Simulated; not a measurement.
**O_C in SiC (P6_3mc): charge-transition levels and formation energies**

Wanted: the transition levels of a substitutional impurity in SiC (P6_3mc), from a cell of 108 host atoms with 1 C taken out and 1 O put in.

Calculated with an electronic-structure code; place-levels on r2SCAN runs: charge-transition levels and formation energies with image-charge correction and potential alignment at the atomic sites; PAW set soft_1.

Experimental background.

“Charge spill-out and work function of few-layer graphene on SiC(0001)” (2018, arxiv:1806.04908) quotes from earlier work for SiC, 6H (bulk crystal, literature): band gap (indirect gap, experimental literature value) 3.03 eV [Literature value cited in passing in the theory part; temperature and measurement method …].

## Step 1: Starting point

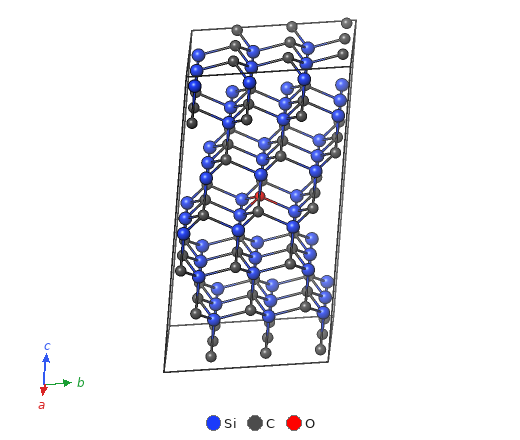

Start, viewed slightly off an axis; silicon blue, carbon dark grey, oxygen red. Bonds to atoms that aren't drawn are left out. Some periodic images of atoms are drawn too.

The cell holds 108 atoms: 54 Si, 53 C and 1 O. Its edges and angles: a = 9.236 Å, b = 9.236 Å, c = 15.108 Å, α = 90.0°, β = 90.0°, γ = 120.0°. It derives from SiC (space group P6_3mc). Nearest the centre at fractional (0.556, 0.444, 0.542): O59 at 0.00 Å, Si89 at 1.89 Å, Si53 at 1.89 Å, Si101 at 1.89 Å, Si51 at 1.89 Å, C23 at 3.08 Å, C47 at 3.08 Å, C11 at 3.08 Å.

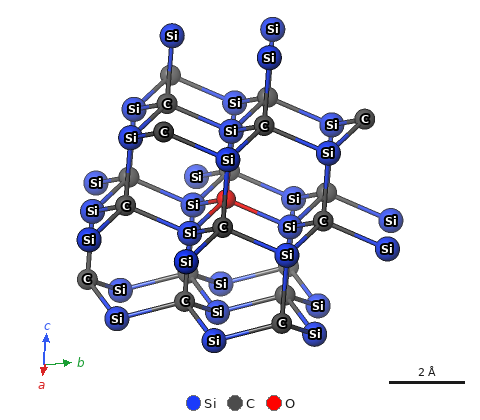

The atoms within 5 Å of the centre.

Known beforehand: the electronic dielectric constant, (7.09, 7.09, 7.35), and the static one, (10.43, 10.43, 10.95), computed on the host (DFPT, PBEsol, on the r2SCAN cell), and a cell off the functional's own equilibrium shifts the ionic part.

The cell's shortest repeat is 9.2 Å.

## Step 2: What was run first

Levels follow from differences of total energies between charge states, each relaxed by itself.

Each atom starts 0.05 Å or so off its site in a random direction: a symmetric start keeps its symmetry, and would miss off-centre moves and Jahn–Teller distortions. Forces are taken at one point at (¼, ¼, ¼). The cell holds 1 electron more than the neutral one, with a uniform background that keeps it neutral on the whole. The electron count is odd, so at least one spin is unpaired; this run locks the moment at 1 μB.

The sampling was tested on the host first: at the k-points planned (1x1x1 shifted 0.25 0.25 0.25) its energy lies -0.041 eV an atom from the dense-mesh value, a large miss, so this sampling is coarse for the host.

One of the inputs; charge, spin and start change from state to state.

Contents of qm1_M1.relax/input.yaml:

```yaml
crystal:
  lattice:
    - [3.07866498, 0.0, 0.0]
    - [-1.53933249, 2.66620208, 0.0]
    - [0.0, 0.0, 15.1078644]
  atoms:
    - { symbol: Si, position: [0.33333333, 0.66666667, 0.8329854] }
    - { symbol: Si, position: [0.66666667, 0.33333333, 0.3329854] }
    - { symbol: Si, position: [0.66666667, 0.33333333, 0.66650102] }
    - { symbol: Si, position: [0.33333333, 0.66666667, 0.16650102] }
    - { symbol: Si, position: [0.0, 0.0, 0.49972248] }
    - { symbol: Si, position: [0.0, 0.0, 0.99972248] }
    - { symbol: C, position: [0.0, 0.0, 0.87436694] }
    - { symbol: C, position: [0.0, 0.0, 0.37436694] }
    - { symbol: C, position: [0.33333333, 0.66666667, 0.70799668] }
    - { symbol: C, position: [0.66666667, 0.33333333, 0.20799668] }
    - { symbol: C, position: [0.66666667, 0.33333333, 0.54152848] }
    - { symbol: C, position: [0.33333333, 0.66666667, 0.04152848] }
  supercell: [3, 3, 1]
  defects: [{ substitution: { at: 58, symbol: O } }]
total_charge: -1
basis:
  ecutwfc: 500
  xc_grid: 2
hamiltonian:
  xc: r2scan
  pseudopotentials: { kind: paw, paw: { folder: soft_1 } }
kpoints:
  mp_grid: { grid: [1, 1, 1], shift: [0.25, 0.25, 0.25] }
magnetization:
  spin_polarized: true
  initial_magnetization: 1
  spin_locking: { lock_magnetization: hard }
scf:
  occupations: { method: fixed }
  max_iter: 80
output:
  forces: true
  charged_corrections:
    epsilon: [7.09, 7.09, 7.35]
    static_epsilon: [10.43, 10.43, 10.95]
relax:
  f_tol: 0.02
  max_steps: 80
  random_displacement: { amplitude: 0.05, seed: 8008 }
checkpoint:
  write: "../qm1_M1.relax.run"
  compress: false
  write_wavefunctions: true
  write_every: 100000
```

The run is started by

```bash
$ dft run input.yaml --threads 4 --pin off --max-ram 15073MiB --backend cpu --events-out ev --progress --plain --runs-dir out
```

Defect states can disperse in a cell of this size, so the energy is taken again at a 2×2×2 shifted mesh, on the relaxed structure.

The run of this state that the levels use, under r2SCAN:

Contents of qm1_M1.point/input.yaml:

```yaml
crystal:
  checkpoint: "../qm1_M1.relax.run"
  host: checkpoint
total_charge: -1
basis:
  ecutwfc: 500
  xc_grid: 2
hamiltonian:
  xc: r2scan
  pseudopotentials: { kind: paw, paw: { folder: soft_1 } }
kpoints:
  mp_grid: { grid: [2, 2, 2], shift: [0.5, 0.5, 0.5] }
magnetization:
  spin_polarized: true
  initial_magnetization: 1
  spin_locking: { lock_magnetization: hard }
scf:
  occupations: { method: fermi_dirac, width: 0.01 }
  max_iter: 80
output:
  forces: true
  eigenvalues: true
  charged_corrections:
    epsilon: [7.09, 7.09, 7.35]
    static_epsilon: [10.43, 10.43, 10.95]
    defect_position: [0.555556, 0.444444, 0.541528]
  eigenstates: { localisation: true }
  populations: true
  efg: {}
  band_densities: [{ bands: [v1, v1] }, { bands: [c1, c1] }]
  write_density: true
  write_potential: true
  volumetric_format: npy
checkpoint:
  read: "../qm1_M1.relax.run"
  write: "../qm1_M1.point.run"
  compress: false
  write_wavefunctions: false
  write_every: 100000
```

Relaxations under r2SCAN at one point at (¼, ¼, ¼); times on 4 threads of Intel Xeon Platinum 8488C (Sapphire Rapids), shared host:

```tsv
charge	moment (μB)	occupations	outcome	steps	largest displacement against the far atoms (Å)	time
−1	1	fixed	converged	9	0.32	4.6 min
0	0	fixed	converged	12	0.33	2.6 min
+1	1	fixed	converged	9	0.32	4.9 min
+2	0	fixed	converged	8	0.14	1.8 min
0	2	fixed	converged	8	0.30	3.9 min
```

Single points under r2SCAN at a 2×2×2 shifted mesh; times on 4 threads of Intel Xeon Platinum 8488C (Sapphire Rapids), shared host:

```tsv
charge	moment (μB)	occupations	outcome	time
−1	1	fermi-dirac	converged	3.7 min
0	0	fermi-dirac	converged	80 s
+1	1	fermi-dirac	converged	3.4 min
+2	0	fermi-dirac	converged	82 s
0	2	fermi-dirac	converged	4.7 min
```

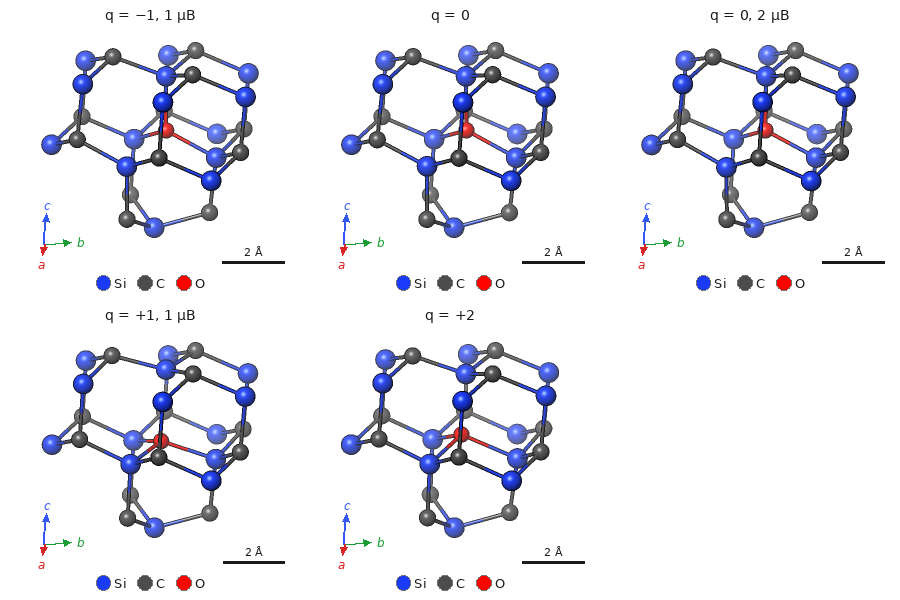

The structures near the centre after relaxation with r2SCAN, by charge.

Distances (Å) from O59 to the nearest atoms after relaxation with r2SCAN:

```tsv
charge	moment (μB)	1.	2.	3.	4.	5.	6.
−1	1	Si 1.86	Si 1.86	Si 1.90	Si 2.48	C 2.83	C 2.83
0	0	Si 1.85	Si 1.86	Si 1.90	Si 2.48	C 2.82	C 2.82
0	2	Si 1.88	Si 1.88	Si 1.89	Si 2.47	C 2.86	C 2.86
+1	1	Si 1.89	Si 1.90	Si 1.91	Si 2.44	C 2.91	C 2.91
+2	0	Si 1.99	Si 1.99	Si 1.99	Si 2.05	C 3.05	C 3.06
```

## Step 3: Levels against the band edges, r2SCAN

A charged cell interacts with its images and the background, and its potential has another zero than the host's. place-levels removes the first by a point-charge model, screened by the static dielectric constant since the ions have relaxed around the charge, and the second by comparing potentials at atoms far from the defect.

The host is a run of the defect-free crystal in the same cutoffs, grids and k-points, so that basis and sampling errors cancel in part in the differences. The host is run in a cell of 12 atoms on a matching mesh. Its band edges are searched through the zone by a band path, so the gap is smaller than, or equal to, that on the mesh. Chemical potentials are energies per atom of C (diamond) and O (O2 molecule), run with the same functional and cutoff. Carbon is taken as diamond, which semilocal functionals can put about 0.1 eV an atom over graphite.

Contents of levels.point.yaml:

```yaml
host:
  run: host.point.run
states: [qm1_M1.point.run, q0.point.run, qp1_M1.point.run, qp2.point.run, q0_M2.point.run]
geometry_from:
  qm1_M1.point.run: qm1_M1.relax.run
  q0.point.run: q0.relax.run
  qp1_M1.point.run: qp1_M1.relax.run
  qp2.point.run: qp2.relax.run
  q0_M2.point.run: q0_M2.relax.run
  host.point.run: host.relax.run
chemical_potentials:
  C:
    energy: -251.553391
    dataset: "<sha256 of the dataset>"
  O:
    energy: -565.989614
    dataset: <sha256 of the dataset>
epsilon: [7.09, 7.09, 7.35]
static_epsilon: [10.43, 10.43, 10.95]
vertical:
  - { from: qm1_M1.point.run, to: qm1_M1.point_neutral.run }
  - { from: qp1_M1.point.run, to: qp1_M1.point_neutral.run }
  - { from: qp2.point.run, to: qp2.point_neutral.run }
```

The run is started by

```bash
$ dft place-levels levels.point.yaml -- --threads 4 --pin off --max-ram 15073MiB
```

Numbers of over 12 decimals in the logs are rounded to 6 here.

What it wrote:

```text
[... repeated set-up lines and file paths are left out, and long positions are rounded to six places ...]
(+2/+1) 1.583 eV above the valence edge, 0.785 eV under the conduction edge
(+1/0) 2.062 eV above the valence edge, 0.306 eV under the conduction edge
(0/-1) 2.408 eV above the valence edge (+2.757 eV without the band-filling correction), in the conduction band
formation energy of charge +2: -3.197 eV with the Fermi level at the valence edge
formation energy of charge +1: -1.614 eV with the Fermi level at the valence edge
formation energy of charge 0: +0.448 eV with the Fermi level at the valence edge
formation energy of charge -1: +2.856 eV with the Fermi level at the valence edge
vertical -1 to 0: no energy, since no alignment is typed
  the change from vertical[0].from (qm1_M1.point.run) to vertical[0].to (qm1_M1.point_neutral.run): by its potential at epsilon [7.09, 7.09, 7.35] it stands at 0.676 0.324 0.233, with an rms radius of about 6.7 Å (3.3 3.3 4.9 Å across the planes of the cell's [...]
vertical +1 to 0: no energy, since no alignment is typed
  the change from vertical[1].from (qp1_M1.point.run) to vertical[1].to (qp1_M1.point_neutral.run): by its spins about the atoms it stands at 0.549 0.451 0.643, with an rms radius of about 3.6 Å (1.8 1.8 2.5 Å across the planes of the cell's vectors); [...]
vertical +2 to 0: no energy, since no alignment is typed
  the change from vertical[2].from (qp2.point.run) to vertical[2].to (qp2.point_neutral.run): by its potential at epsilon [7.09, 7.09, 7.35] it stands at 0.560 0.441 0.563, with an rms radius of about 3.6 Å (2.0 2.0 2.2 Å across the planes of the cell's [...]
  edges by r2scan, gap 2.368 eV; the host is sampled to repeats of 18.47 Å
  the defect's cells are sampled to repeats of 18.47 Å, like sampling
  charge +2: -48468.4348 eV with its correction of +0.634 eV, at epsilon [10.43, 10.43, 10.95], aligned at sites: -0.0160 eV, mean over 69 atomic sites at or beyond 4.62 Å from the host's site at [0.5553, 0.4447, 0.5416] by the defect at [0.5556, 0.4444, [...]
  charge +1: -48457.4173 eV with its correction of +0.173 eV, at epsilon [10.43, 10.43, 10.95], aligned at sites: +0.0060 eV, mean over 69 atomic sites at or beyond 4.62 Å from the host's site at [0.5553, 0.4447, 0.5416] by the defect at [0.5556, 0.4444, [...]
  charge 0: +0.000 eV for its dipole among its images, +0.003 omitted
  charge -1: -48433.7293 eV with its correction of +0.044 eV, at epsilon [10.43, 10.43, 10.95], aligned at sites: +0.1223 eV, mean over 69 atomic sites at or beyond 4.62 Å from the host's site at [0.5553, 0.4447, 0.5416] by the defect at [0.5556, 0.4444, [...]
  states[0] (qm1_M1.point.run): levels filled in part (TS 0.007 eV): its energy is of no whole electron's
  charge 0: states[4] (q0_M2.point.run) stands 0.410 eV higher, with a moment of 2.00 μB against 0.00
  states[4] (q0_M2.point.run): levels filled in part (TS 0.004 eV): its energy is of no whole electron's
  of states[3] (qp2.point.run): it parts from the run at its places by a charge that spreads by about 2 Å along one vector (1.4 Å or more is wide), by its potential at epsilon [7.09, 7.09, 7.35], taken for that of held ions (one typed too small widens it), [...]
  of states[2] (qp1_M1.point.run): it parts from the run at its places by a charge that spreads by about 1.8 Å along one vector (1.4 Å or more is wide), by the spins about the atoms, where the cell does not tell a trapped carrier from a band state. [...]
  of states[0] (qm1_M1.point.run): it parts from the run at its places by a charge that spreads by about 3.3 Å along one vector (1.4 Å or more is wide), by its potential at epsilon [7.09, 7.09, 7.35], taken for that of held ions (one typed too small widens [...]
  of states[4] (q0_M2.point.run): its alignment with the host at atomic sites is doubtful: the mean over the far sites moves by -0.0677 eV from their farther parts to their nearer, more than 0.05 eV. [...]
  vertical[0].from (qm1_M1.point.run): levels filled in part (TS 0.007 eV): its energy is of no whole electron's
  of vertical[0].from (qm1_M1.point.run): its sublattices stand up to 0.0082 Å off the host's, which by the two runs' forces adds about +0.02 eV to its energy against the host's, and moves the band edges: relax the crystal first, and build the cells on it; [...]
  of vertical[1].from (qp1_M1.point.run): stability_check_not_made; [...]
  of vertical[2].from (qp2.point.run): it parts from the run at its places by a charge that spreads by about 2 Å along one vector (1.4 Å or more is wide), by its potential at epsilon [7.09, 7.09, 7.35], taken for that of held ions (one typed too small widens [...]
```

Elapsed: 0.55 s, on 4 threads of Intel Xeon Platinum 8488C (Sapphire Rapids), shared host.

[end of part 1 of 2]

[Logs are printed without paths, hosts, clocks, repeated set-up lines and the standing remarks that a program may print on its own settings, such as how far it seeks lower states.]

[Hosts, paths, dates, database ids (printed as entryN), source tags and the programs' standing remarks are cut or masked in the printed files.]

[Where a table of states has a column of steps, it counts the stored structures, which are thinned; the runs took as many ionic steps or more.]

[A defect's name tells the site on which it was built; relaxed atoms can leave that site.]

[For some hosts the program warned that the k-mesh of the response run may be too coarse for force constants and the static dielectric constant; such warnings are not shown here.]
